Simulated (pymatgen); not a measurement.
# Na₃ScF₆: X-ray and neutron lines compared

Na₃ScF₆, cubic, space group Fm3̄m (No. 225), a = 8.431 Å (computed by DFT). Both patterns were computed from this one structure by kinematic theory, for X-rays of 0.4592 Å and neutrons of 1 Å (nuclear scattering alone). The axis d doesn’t depend on the wavelength, so lines of the same planes stand at the same place.

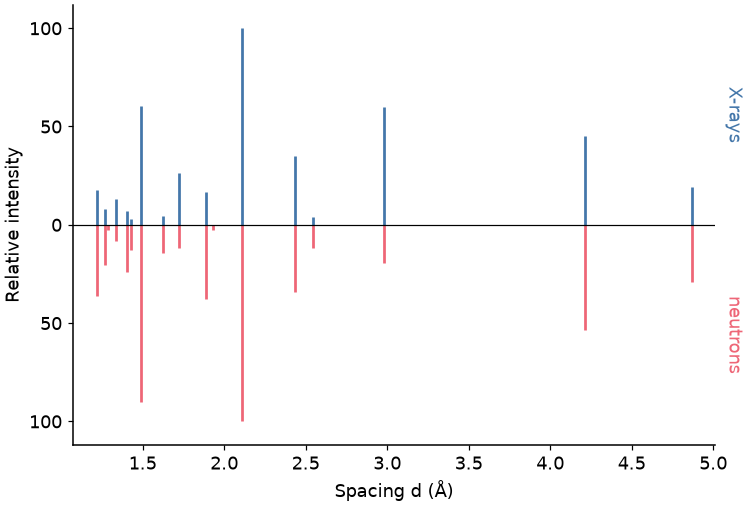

(400), at d = 2.108 Å, is the strongest line with both in the range shown. (440) goes from 60 % with X-rays to 90 % with neutrons. (220) goes from 60 % with X-rays to 20 % with neutrons. X-rays scatter from electrons, so Sc with 21 of them outweighs F with 9, and the atoms' scattering falls off towards small d. Neutrons scatter from nuclei, without such a fall-off, and with scattering lengths that have nothing to do with the number of electrons: 12.3 fm for Sc, 3.6 fm for Na and 5.7 fm for F. The X-ray pattern was computed with the atoms at rest, the neutron pattern with B factors of 0.8 to 1.2 Å². Both patterns are scaled to their strongest line in the range shown; lines under about 1 % are missing. The run says nothing on whether this crystal structure is the stable one.

Run times and hardware (pymatgen, Na3ScF6), all on 1 thread of Arm Neoverse V2, shared host:

| run | wall time |
| --- | --- |
| X-ray powder pattern | 1.3 s |
| neutron powder pattern | 1.6 s |
